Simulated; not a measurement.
# The substitutional impurity Zr_Sn in BaSnF6 (R-3) at charge 0, part 2 of 2

Aim: the structure, spin and electronic states of Zr_Sn in BaSnF6 (R-3) with charge 0. The model is a cell of 64 host atoms with 1 Sn taken out and 1 Zr put in.

Plane-wave PAW DFT, PBEsol; relaxation and single points of a defect supercell.

So far: The structure; Relaxation, PBEsol.

## (3) Single point on the relaxed structure

Level of this step: plane-wave PAW DFT, PBEsol; single point of a neutral defect supercell on the structure relaxed with PBEsol.

This run also reports how far each state near the gap is spread.

q0.point/input.yaml

```yaml
crystal:
  checkpoint: "../q0.relax.run"
  host: checkpoint
basis:
  ecutwfc: 420
  xc_grid: 2
hamiltonian:
  xc: pbesol
kpoints:
  mp_grid: { grid: [1, 1, 1] }
scf:
  occupations: { method: fixed }
  max_iter: 60
output:
  forces: true
  eigenvalues: true
  charged_corrections:
    epsilon: [2.44, 2.44, 2.55]
    static_epsilon: [10.54, 10.54, 10.08]
    defect_position: [0.75, 0.75, 0.75]
  eigenstates: { localisation: true }
  populations: true
  band_densities: [{ bands: [v1, v1] }, { bands: [c1, c1] }]
  write_density: true
  write_potential: true
  volumetric_format: npy
  elf: true
checkpoint:
  read: "../q0.relax.run"
  write: "../q0.point.run"
  compress: false
  write_wavefunctions: false
  write_every: 100000
```

Started as:

```console
> dft run input.yaml --threads 4 --pin off --max-ram 6594MiB --backend cpu --events-out ev --progress --plain --runs-dir out
```

Numbers of over 12 decimals in the logs are rounded to 6 here.

What it wrote:

```text
[...]
crystal.checkpoint: the structure is that of <dir>, a `relax` run, at its step 5: its result, under pbesol at a charge of 0 e; 64 atoms read, 0 with a starting moment; crystal.structure_sha256 for this input is
[...]
Crystal: 64 atoms, lattice volume = 935.830 Å³
Basis set: ecut = 420 eV, 18341 PW (Γ), exchange–correlation on 144×144×144 points (8 copies of the dense FFT grid, shifted against one another)
Bands: 327, of which v1, the nominal top of the filled ones, is band 263 counted from 1 (262 counted from 0)
Symmetry: 1 space group operations
[...]
k-points: 1
[...]
Stability of the state it starts from, as read at its close in the unpolarized treatment: not read negative (Ritz values of 1 − χ₀K, real part plus size of imaginary part, from 1.1 to 1.5, by its mixing steps under no symmetry)
[...]
SCF iter   1: F=—  HF=-131168.582216 eV  |F-HF|=—  |Δ(HF+E_count)|=         —  Δρ=3.42e-6  dr2=7.28e-8  ethr=4.37e-11  ⟨swp⟩=3.0  Hψ=804  notcnv=0
[...]
SCF iter   2: F=-131168.582216 eV  HF=-131168.582216 eV  |F-HF|=1.86e-8  |Δ(HF+E_count)|=   2.24e-8  Δρ=1.56e-6  dr2=2.06e-8  ethr=1.38e-11  ⟨swp⟩=8.0  Hψ=2014  notcnv=0
SCF 1 converged in 2 iterations: F = -131168.582216 eV  dr2 = 2.06e-8
[...]
SCF converged after 2 iterations
Free energy (F): -131168.582216 eV
[...]
Internal energy: -131168.582216 eV  (E = F + TS)
E sigma→0 (E₀):  -131168.582216 eV
Fermi energy:    3.333339 eV
[...]
--- Forces (eV/Å), atoms counted from 1 ---
  atom   1  Ba    -0.00010651     0.00062842    -0.00022112
  atom   2  Sn    -0.00172512     0.00004181    -0.00035705
  [... 26 atoms left out ...]
  atom  29  F      0.00106402    -0.00050784    -0.00003393
  [... 13 atoms left out ...]
  atom  43  F     -0.00064571    -0.00195198     0.00000356
  [... 8 atoms left out ...]
  atom  52  F      0.00067500    -0.00024497    -0.00142756
  [... 5 atoms left out ...]
  atom  58  Zr     0.00087216    -0.00044098    -0.00170581
  atom  59  F     -0.00106809    -0.00011136    -0.00064926
  atom  60  F      0.00037526     0.00010925     0.00014568
  atom  61  F      0.00023287    -0.00105928     0.00139230
  atom  62  F      0.00011983    -0.00100596     0.00245260
  atom  63  F      0.00118498     0.00115434     0.00248465
  atom  64  F     -0.00070337    -0.00084402     0.00021639
  max |Σ_I F_I| component: 8.15e-6 eV/Å
--- Band table (eV) ---
[...]
--- Löwdin populations: 64 sites ---
  site symbol       q [e]
     0     Ba      8.1791
     1     Sn     12.0516
  [... 26 atoms left out ...]
    28      F      7.5694
  [... 13 atoms left out ...]
    42      F      7.5693
  [... 8 atoms left out ...]
    51      F      7.5694
  [... 5 atoms left out ...]
    57     Zr     10.3470
    58      F      7.5207
    59      F      7.5208
    60      F      7.5207
    61      F      7.5208
    62      F      7.5207
    63      F      7.5210
  spilling = 0.005385 (of n_electrons = 526.000000)
--- Band densities, each state counted as filled ---
  window                                       electrons  max residual (eV)  cut levels
  bands: [v1, v1]                               2.000000             1.6e-9           0
  bands: [c1, c1]                               2.000000             5.2e-5           0
```

The job ended after 2.9 s (4 threads of AMD EPYC 9R45, shared host; peak memory 1.3 GiB).

States next to the filling edge at the first k-point, on the run's own zero (eigenstates.tsv). The participation number counts the atoms that a state is spread over, of 64; bands count from 0.

```
spin  band  energy (eV)  occupation  participation  largest share on  share
both   257        3.156        2.00           46.0               F44   0.03
both   258        3.184        2.00           30.5               F38   0.05
both   259        3.245        2.00           27.6                F7   0.06
both   260        3.251        2.00           28.1               F19   0.06
both   261        3.251        2.00           28.3               F40   0.06
both   262        3.333        2.00           47.6               F48   0.02
both   263        8.690        0.00           47.7              Sn26   0.04
both   264        9.681        0.00            9.9               Sn2   0.25
both   265        9.689        0.00           23.4              Sn42   0.11
both   266        9.689        0.00           23.3              Sn26   0.13
both   267        9.733        0.00           22.0              Sn18   0.12
```

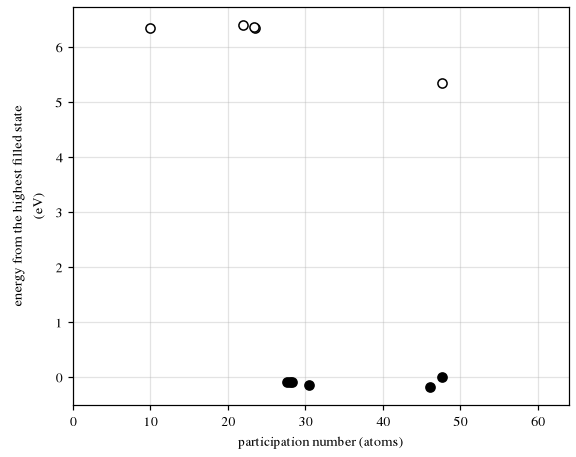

States next to the filling edge at the first k-point: energy against spread. Filled marks are occupied, open marks empty.

Under PBEsol at the zone centre alone, the highest filled state is spread over 48 of 64 atoms, and the lowest empty one, 5.36 eV above it, is spread over 48 of 64 atoms.

Löwdin populations of the atoms near the centre, and their excess over far atoms of the same element, which can also hold differences between inequivalent host sites (the log counts sites from 0):

```csv
atom,distance from the centre (Å),electrons,excess
Zr58,0.00,10.347,-
F62,2.01,7.521,-0.049
F59,2.01,7.521,-0.049
F64,2.01,7.521,-0.049
F61,2.01,7.521,-0.049
F63,2.01,7.521,-0.049
F60,2.01,7.521,-0.049
F29,3.64,7.569,0.000
```

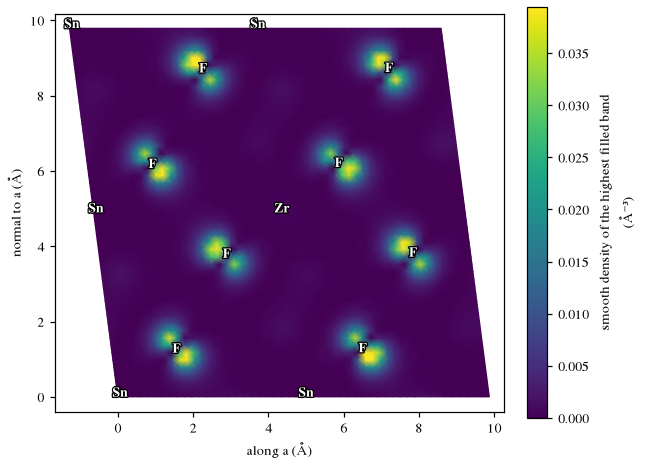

Smooth density of the highest filled band in the ac plane at fractional y = 0.750, through the centre, with atoms of Sn and F and Zr within 0.45 Å of it.

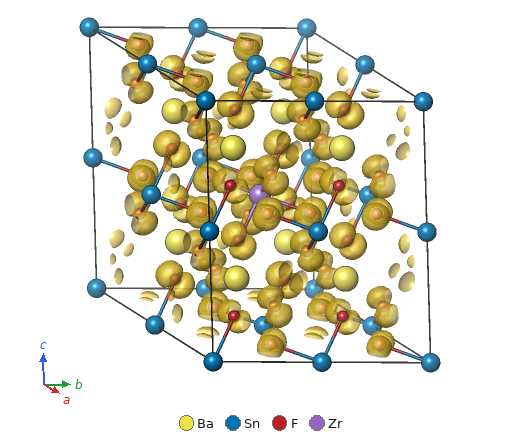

Surface of smooth density of the highest filled band = 0.01 Å⁻³, which holds about 70 % of the integral of its size. Bonds to atoms that aren't drawn are left out.

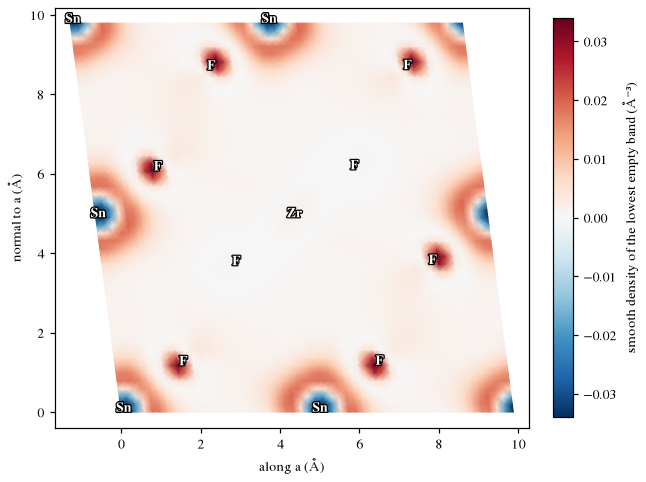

Smooth density of the lowest empty band in the ac plane at fractional y = 0.750, through the centre, with atoms of Sn and F and Zr within 0.45 Å of it.

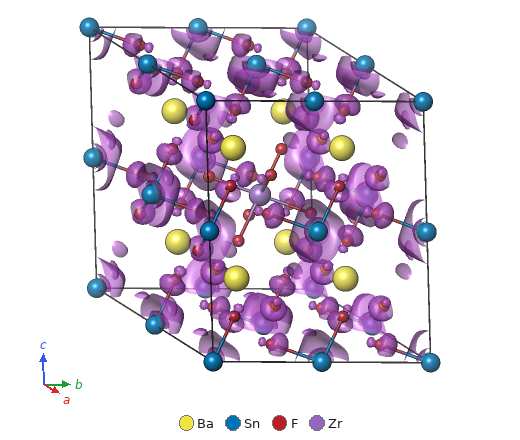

Surfaces of smooth density of the lowest empty band = ±0.0081 Å⁻³, which hold about 50 % of the integral of its size. The two colours are the two signs. Bonds to atoms that aren't drawn are left out.

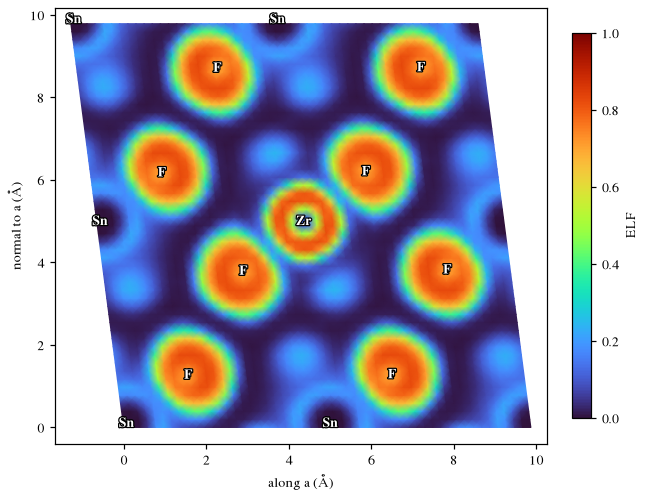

ELF in the ac plane at fractional y = 0.750, through the centre, with atoms of Sn and F and Zr within 0.45 Å of it. It is the smooth field of the valence electrons, not physical close to the nuclei.

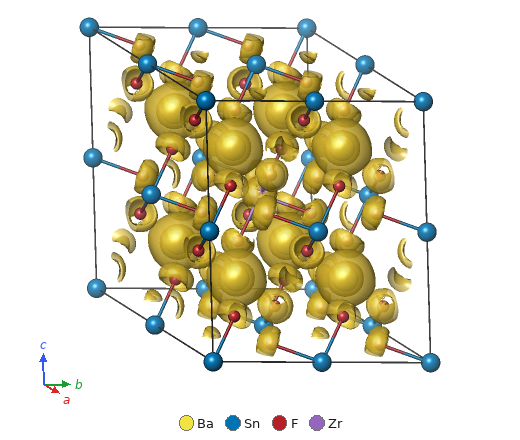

Surface of ELF = 0.81. Bonds to atoms that aren't drawn are left out.

From the caveats of place-levels on the PBEsol run of this state at the zone centre alone, each cut to its opening words:

- charge 0: its only k-point is the zone centre, where a defect's energies can be off by tenths of an eV or more

## (4) Summary of results

| Item | Value |
| --- | --- |
| charge | 0 |
| total moment | none, the run has no spin polarisation |
| energy gained in the first finished relaxation of this state as set up | 1.00 eV, from the randomly displaced start |
| largest displacement from the ideal sites | 0.03 Å |
| neighbours of Zr58 | F 2.01, F 2.01, F 2.01, F 2.01, F 2.01, F 2.01 Å |
| move of Zr58 off its site | 0.00 Å |
| highest filled state at the first k-point | spread over 48 of 64 atoms |
| lowest empty state at the first k-point | 5.36 eV above it, spread over 48 of 64 atoms |

**Reading.** At charge 0 the cell relaxes by 1.00 eV from its start (a figure that depends in part on that start) in its first finished relaxation; after the last one (PBEsol) atoms stand up to 0.03 Å from the ideal sites; at the first k-point the highest filled state is spread over 48 of 64 atoms and the lowest empty one lies 5.36 eV above it. place-levels (PBEsol) holds charge 0 at 0 μB, and puts (+1/0) at -0.02 eV (with band filling) and (0/−1) at 5.35 eV above the valence top, with a gap of 5.25 eV. The energy fell by 1.000 eV from the randomly displaced start; against the sites as typed, F64 ends farthest off, by 0.03 Å, once the mean shift is taken out. Limits: sampling at the zone centre alone can move energies of charged and open-shell states by tenths of an eV or more in cells of this size; PBEsol makes the gap too small and tends to spread out bound carriers; spin–orbit coupling, which can matter with heavy atoms, is left out.

[Logs are printed without paths, hosts, clocks, repeated set-up lines and the standing remarks that a program may print on its own settings, such as how far it seeks lower states.]

[Hosts, paths, dates, database ids (printed as entryN), source tags and the programs' standing remarks are cut or masked in the printed files.]

[A defect's name tells the site on which it was built; relaxed atoms can leave that site.]

[For some hosts the program warned that the k-mesh of the response run may be too coarse for force constants and the static dielectric constant; such warnings are not shown here.]
